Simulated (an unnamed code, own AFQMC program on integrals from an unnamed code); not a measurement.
**GeH4+ (doublet): AFQMC on the coupled-cluster ladder at scale of all distances = 0.885, 6-31G**

How near does AFQMC come to the top of the ladder for GeH4+ (doublet)?

Method: 6-31G, frozen cores; program: unnamed code, Gaussian basis, and an in-house AFQMC program on its integrals; all values are calculated.

Plan: Full CI; PBE (unrestricted); CCSD(T) on UHF; r2SCAN (unrestricted); PBE0 (unrestricted); B3LYP (unrestricted); Full CI; wB97M-V (unrestricted); B2PLYP (unrestricted); Full CI (quartet); CCSDT(Q) on UHF; CCSDTQ on UHF; Phaseless AFQMC, CISD trial on UHF.

8 further runs of the same task are left out: 1 for a known fault of the program, 7 that didn't finish.

## 1. What is computed

The geometry derives from a PBE0/def2-TZVP stationary point (not a proven minimum). All distances are scaled together. No spin-orbit coupling is included. The filled d shell of Ge may be among the frozen orbitals whatever the setting's name suggests; the logs give the count.

5 atoms, charge 1, spin multiplicity 2.

Atoms are counted from 1 here; the program's logs count them from 0.

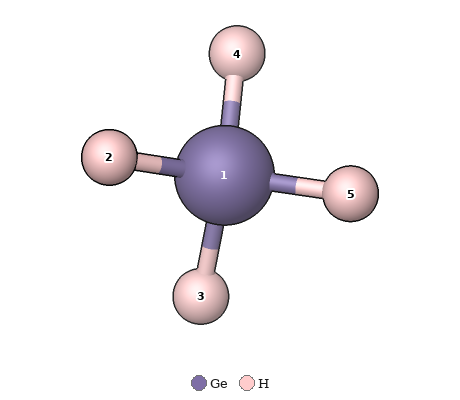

The structure; germanium purple, hydrogen pink; atoms are numbered from 1 in the order of the file.

## 2. Full CI

Input file in.yaml:

```yaml
crystal:
  periodic: [false, false, false]
  atoms:
    - {symbol: Ge, position_ang: [0.000000, 0.000000, 0.000000]}
    - {symbol: H, position_ang: [0.496753, 0.915024, 0.913843]}
    - {symbol: H, position_ang: [-0.504329, -0.911275, 0.913439]}
    - {symbol: H, position_ang: [-0.494913, 0.912273, -0.917584]}
    - {symbol: H, position_ang: [0.502488, -0.916022, -0.909699]}
basis:
  gaussian: {orbitals: 6-31G}
total_charge: 1
magnetization: {spin_polarized: false, initial_magnetization: 1}
correlation: {method: fci, electrons: outside_noble_gas}
```

Run with:

```
$ dft run in.yaml --threads 1 --pin off --events-out ev --progress --plain --max-ram 16896MiB --backend cuda --devices 0, --max-vram 18GiB
```

Log:

```text
Functional definition: HF
  name "HF"
  cite "Fock, Z. Phys. 61, 126 (1930) doi:10.1007/BF01340294"
  parent pbe
  exchange = exact_x
  correlation = 0
672 factors; integrals over basis functions are off by at most 8.1e-8 eV
mean field evaluation 1: about -56513.5561 eV, gradient 8.1e0 eV
mean field evaluation 2: about -56513.5919 eV, gradient 8.2e0 eV
mean field evaluation 4: about -56513.8825 eV, gradient 1.8e-1 eV
mean field evaluation 8: about -56513.8825 eV, gradient 5.6e-4 eV
mean field -56513.88248216 eV, -2076.8468747339 hartree, gradient 3.5e-6 eV, S^2 0.750000; 0 other end points of the search recorded, 0 dependent functions left out
mean field evaluation 16: about -56514.0276 eV, gradient 3.6e-1 eV
14 core orbitals not correlated: weight in the atoms' cores, before any rotation towards them, 0.994 or more for the frozen orbitals, at most 0.003 for the correlated occupied ones
reference -56513.88248216 eV, -2076.8468747339 hartree; 4, 3 occupied and 19, 20 virtual orbitals, 672 factors
state -56516.21158945 eV, -2076.9324678481 hartree
Total energy: -56516.21158945 eV, -2076.9324678481 hartree
```

Wall time 2.3 s (1 × NVIDIA H100 80GB HBM3 with 1 thread of AMD EPYC 7R13 (Zen 3), shared host); peak host memory 0.79 GiB.

From the report: 3,921,185 determinants, symmetry A1.

## 3. PBE (unrestricted)

in.yaml, as its differences from that of step 2:

```diff
@@ -11,3 +11,4 @@
 total_charge: 1
-magnetization: {spin_polarized: false, initial_magnetization: 1}
-correlation: {method: fci, electrons: outside_noble_gas}
+magnetization: {spin_polarized: true, initial_magnetization: 1}
+hamiltonian: {xc: {name: PBE}}
+output: {orbitals: {seedname: orbitals}}
```

Run with:

```
$ dft run in.yaml --threads 1 --pin off --events-out ev --progress --plain --max-ram 5632MiB --backend cpu
```

Log:

```text
Functional definition: PBE
  name "PBE"
  cite "Perdew, Burke & Ernzerhof, Phys. Rev. Lett. 77, 3865 (1996) doi:10.1103/PhysRevLett.77.3865"
  parent pbe
  parameter kappa = 0.804
  parameter beta = 0.06672455060314922
  exchange = pbe_x(kappa = kappa, mu = beta*pi^2/3)
  correlation = pbe_c(beta = beta)
378 factors; integrals over basis functions are off by at most 6.0e-4 eV
mean field evaluation 1: about -56551.0481 eV, gradient 8.9e0 eV
mean field evaluation 2: about -56551.4742 eV, gradient 4.3e0 eV
mean field evaluation 4: about -56551.5159 eV, gradient 1.5e-1 eV
mean field evaluation 8: about -56551.5067 eV, gradient 1.3e-3 eV
mean field -56551.50674939 eV, -2078.2295410522 hartree, gradient 3.7e-5 eV, S^2 0.751203; 0 other end points of the search recorded, 0 dependent functions left out
reference -56551.50677920 eV, -2078.2295421474 hartree; 18, 17 occupied and 19, 20 virtual orbitals, 378 factors
Total energy: -56551.50677920 eV, -2078.2295421474 hartree
```

Wall time 0.66 s (1 thread of AMD EPYC 7R13 (Zen 3), shared host); peak memory 0.68 GiB.

From the report: ⟨S²⟩ of the determinant 0.751 (pure doublet: 0.75).

## 4. CCSD(T) on UHF

in.yaml, as its differences from that of step 3:

```diff
@@ -12,3 +12,2 @@
 magnetization: {spin_polarized: true, initial_magnetization: 1}
-hamiltonian: {xc: {name: PBE}}
-output: {orbitals: {seedname: orbitals}}
+correlation: {method: ccsd_t, electrons: outside_noble_gas, hamiltonian_folder: ham}
```

Run with:

```
$ dft run in.yaml --threads 1 --pin off --events-out ev --progress --plain --max-ram 16896MiB --backend cuda --devices 0, --max-vram 18GiB
```

Log, cut to the lines that bear on the results:

```text
Functional definition: HF
  name "HF"
  cite "Fock, Z. Phys. 61, 126 (1930) doi:10.1007/BF01340294"
  parent pbe
[...]
378 factors; integrals over basis functions are off by at most 6.0e-4 eV
[...]
mean field -56514.02864890 eV, -2076.8522462625 hartree, gradient 7.2e-6 eV, S^2 0.771004; 4 other end points of the search recorded, 0 dependent functions left out
determinant -56514.02864890 eV, -2076.8522462625 hartree, with singles and doubles -56516.15588970 eV, -2076.9304209201 hartree
determinant -56511.50994266 eV, -2076.7596855157 hartree, with singles and doubles -56513.59896095 eV, -2076.8364555216 hartree
14 core orbitals not correlated: weight in the atoms' cores, before any rotation towards them, 0.994 or more for the frozen orbitals, at most 0.003 for the correlated occupied ones
reference -56514.02864890 eV, -2076.8522462625 hartree; 4, 3 occupied and 19, 20 virtual orbitals, 378 factors
second order -1.49533770 eV of doubles, -0.00000000 eV of singles
cycle   1  -2.12652278 eV  change   -1.2e-1 eV  update   1.6e-2
[...]
cycle   8  -2.13776315 eV  change    1.4e-6 eV  update   2.2e-6
perturbative correction -0.03375216 eV, -0.0012403691 hartree
Total energy: -56516.20016421 eV, -2076.9320479785 hartree
```

Run time: 1.6 s. Hardware: 1 × NVIDIA H100 80GB HBM3 with 1 thread of AMD EPYC 7R13 (Zen 3), shared host; peak host memory 0.82 GiB.

From the report: ⟨S²⟩ of the determinant 0.771 (pure doublet: 0.75); correlation -2.1715 eV; T1 0.015; largest double amplitude 0.06.

This run also writes the integrals to the folder ham.

## 5. r2SCAN (unrestricted)

in.yaml, as its differences from that of step 4:

```diff
@@ -12,2 +12,2 @@
 magnetization: {spin_polarized: true, initial_magnetization: 1}
-correlation: {method: ccsd_t, electrons: outside_noble_gas, hamiltonian_folder: ham}
+hamiltonian: {xc: {name: r2SCAN}}
```

Run with:

```
$ dft run in.yaml --threads 1 --pin off --events-out ev --progress --plain --max-ram 5632MiB --backend cpu
```

Log:

```text
Functional definition: r2SCAN
  name "r2SCAN"
  cite "Furness, Kaplan, Ning, Perdew & Sun, J. Phys. Chem. Lett. 11, 8208 (2020) doi:10.1021/acs.jpclett.0c02405"
  cite "Furness, Kaplan, Ning, Perdew & Sun, J. Phys. Chem. Lett. 11, 9248 (2020) doi:10.1021/acs.jpclett.0c03077"
  parent r2scan
  parameter k0 = 0.174
  parameter k1 = 0.065
  parameter a1 = 4.9479
  exchange = r2scan_x(k0 = k0, k1 = k1, a1 = a1)
  correlation = r2scan_c
378 factors; integrals over basis functions are off by at most 6.0e-4 eV
mean field evaluation 1: about -56559.5910 eV, gradient 6.7e0 eV
mean field evaluation 2: about -56559.8442 eV, gradient 2.3e0 eV
mean field evaluation 4: about -56559.8561 eV, gradient 1.7e-1 eV
mean field evaluation 8: about -56559.8512 eV, gradient 3.9e-3 eV
mean field -56559.85122202 eV, -2078.5361947651 hartree, gradient 4.0e-5 eV, S^2 0.753221; 0 other end points of the search recorded, 0 dependent functions left out
reference -56559.85123241 eV, -2078.5361951469 hartree; 18, 17 occupied and 19, 20 virtual orbitals, 378 factors
Total energy: -56559.85123241 eV, -2078.5361951469 hartree
```

Wall time 1.4 s (1 thread of AMD EPYC 7R13 (Zen 3), shared host); peak memory 0.68 GiB.

From the report: ⟨S²⟩ of the determinant 0.753 (pure doublet: 0.75).

## 6. PBE0 (unrestricted)

in.yaml, as its differences from that of step 5:

```diff
@@ -12,2 +12,3 @@
 magnetization: {spin_polarized: true, initial_magnetization: 1}
-hamiltonian: {xc: {name: r2SCAN}}
+hamiltonian: {xc: {name: PBE0}}
+output: {orbitals: {seedname: orbitals}}
```

The command is unchanged.

Log:

```text
Functional definition: PBE0
  name "PBE0"
  cite "Adamo & Barone, J. Chem. Phys. 110, 6158 (1999) doi:10.1063/1.478522"
  cite "Perdew, Burke & Ernzerhof, Phys. Rev. Lett. 77, 3865 (1996) doi:10.1103/PhysRevLett.77.3865"
  parent pbe
  parameter a = 0.25
  parameter kappa = 0.804
  parameter beta = 0.06672455060314922
  exchange = (1 - a)*pbe_x(kappa = kappa, mu = beta*pi^2/3) + a*exact_x
  correlation = pbe_c(beta = beta)
378 factors; integrals over basis functions are off by at most 6.0e-4 eV
mean field evaluation 1: about -56552.9146 eV, gradient 5.4e0 eV
mean field evaluation 2: about -56553.0731 eV, gradient 1.3e0 eV
mean field evaluation 4: about -56553.0995 eV, gradient 4.3e-1 eV
mean field evaluation 8: about -56553.1000 eV, gradient 6.1e-3 eV
mean field evaluation 16: about -56553.1000 eV, gradient 1.5e-5 eV
mean field -56553.10001207 eV, -2078.2880923756 hartree, gradient 1.5e-5 eV, S^2 0.753257; 0 other end points of the search recorded, 0 dependent functions left out
reference -56553.10003306 eV, -2078.2880931469 hartree; 18, 17 occupied and 19, 20 virtual orbitals, 378 factors
Total energy: -56553.10003306 eV, -2078.2880931469 hartree
```

Run time: 0.87 s. Hardware: 1 thread of AMD EPYC 7R13 (Zen 3), shared host; peak memory 0.68 GiB.

From the report: ⟨S²⟩ of the determinant 0.753 (pure doublet: 0.75).

## 7. B3LYP (unrestricted)

in.yaml, as its differences from that of step 6:

```diff
@@ -12,3 +12,2 @@
 magnetization: {spin_polarized: true, initial_magnetization: 1}
-hamiltonian: {xc: {name: PBE0}}
-output: {orbitals: {seedname: orbitals}}
+hamiltonian: {xc: {name: B3LYP}}
```

The command is unchanged.

Log, cut to the lines that bear on the results:

```text
Functional definition: B3LYP
  name "B3LYP"
  cite "Stephens, Devlin, Chabalowski & Frisch, J. Phys. Chem. 98, 11623 (1994) doi:10.1021/j100096a001"
  cite "Becke, Phys. Rev. A 38, 3098 (1988) doi:10.1103/PhysRevA.38.3098"
  cite "Lee, Yang & Parr, Phys. Rev. B 37, 785 (1988) doi:10.1103/PhysRevB.37.785"
  cite "Vosko, Wilk & Nusair, Can. J. Phys. 58, 1200 (1980) doi:10.1139/p80-159"
[...]
378 factors; integrals over basis functions are off by at most 6.0e-4 eV
[...]
mean field -56561.78980172 eV, -2078.6074362552 hartree, gradient 9.1e-6 eV, S^2 0.753400; 0 other end points of the search recorded, 0 dependent functions left out
reference -56561.78996733 eV, -2078.6074423411 hartree; 18, 17 occupied and 19, 20 virtual orbitals, 378 factors
Total energy: -56561.78996733 eV, -2078.6074423411 hartree
```

It took 0.84 s on 1 thread of AMD EPYC 7R13 (Zen 3), shared host; peak memory 0.68 GiB.

From the report: ⟨S²⟩ of the determinant 0.753 (pure doublet: 0.75).

## 8. Full CI

Input file in.yaml:

```yaml
hamiltonian:
  integrals:
    folder: ../ham
correlation: {method: fci}
```

Run with:

```
$ dft run in.yaml --threads 1 --pin off --events-out ev --progress --plain --max-ram 16896MiB --backend cuda --devices 0, --max-vram 18GiB
```

Log:

```text
Functional definition: HF
  name "HF"
  cite "Fock, Z. Phys. 61, 126 (1930) doi:10.1007/BF01340294"
  parent pbe
  exchange = exact_x
  correlation = 0
reference -56514.02864890 eV, -2076.8522462625 hartree; 4, 3 occupied and 19, 20 virtual orbitals, 378 factors
state -56516.21461207 eV, -2076.9325789273 hartree
Total energy: -56516.21461207 eV, -2076.9325789273 hartree
```

It took 3.8 s on 1 × NVIDIA H100 80GB HBM3 with 1 thread of AMD EPYC 7R13 (Zen 3), shared host; peak host memory 0.76 GiB.

From the report: 3,921,185 determinants.

## 9. wB97M-V (unrestricted)

Input file in.yaml:

```yaml
crystal:
  periodic: [false, false, false]
  atoms:
    - {symbol: Ge, position_ang: [0.000000, 0.000000, 0.000000]}
    - {symbol: H, position_ang: [0.496753, 0.915024, 0.913843]}
    - {symbol: H, position_ang: [-0.504329, -0.911275, 0.913439]}
    - {symbol: H, position_ang: [-0.494913, 0.912273, -0.917584]}
    - {symbol: H, position_ang: [0.502488, -0.916022, -0.909699]}
basis:
  gaussian: {orbitals: 6-31G}
total_charge: 1
magnetization: {spin_polarized: true, initial_magnetization: 1}
hamiltonian: {xc: {name: wB97M-V}}
output: {orbitals: {seedname: orbitals}}
```

Run with:

```
$ dft run in.yaml --threads 1 --pin off --events-out ev --progress --plain --max-ram 5632MiB --backend cpu
```

Log, cut to the lines that bear on the results:

```text
Functional definition: wB97M-V
  name "wB97M-V"
  cite "Mardirossian & Head-Gordon, J. Chem. Phys. 144, 214110 (2016) doi:10.1063/1.4952647"
  cite "Becke, J. Chem. Phys. 107, 8554 (1997) doi:10.1063/1.475007"
  cite "Vydrov & Van Voorhis, J. Chem. Phys. 133, 244103 (2010) doi:10.1063/1.3521275"
  # Of w^i u^j: cxij and so on, Table III.
[...]
  gx(w, u) = 1 - cx + cx01*u + cx10*w
  gss(w, u) = css00 + css04*u^4 + css10*w + css20*w^2 + css43*w^4*u^3
  gos(w, u) = cos00 + cos10*w + (cos20 + cos21*u)*w^2 + (cos60 + cos61*u)*w^6
[...]
      + integral(e_c_pw_mod_opposite_spin*gos(b97_w_opposite, b97_u_opposite)) + vv10(b, c)
378 factors; integrals over basis functions are off by at most 6.0e-4 eV
116 factors; integrals over basis functions are off by at most 7.9e-6 eV
[...]
mean field -56556.67399777 eV, -2078.4194339274 hartree, gradient 4.4e-5 eV, S^2 0.753249; 0 other end points of the search recorded, 0 dependent functions left out
reference -56556.67403267 eV, -2078.4194352102 hartree; 18, 17 occupied and 19, 20 virtual orbitals, 378 factors
Total energy: -56556.67403267 eV, -2078.4194352102 hartree
```

Wall time 3 s (1 thread of AMD EPYC 7R13 (Zen 3), shared host); peak memory 0.68 GiB.

From the report: ⟨S²⟩ of the determinant 0.753 (pure doublet: 0.75).

(Part 1 of 2 ends here.)
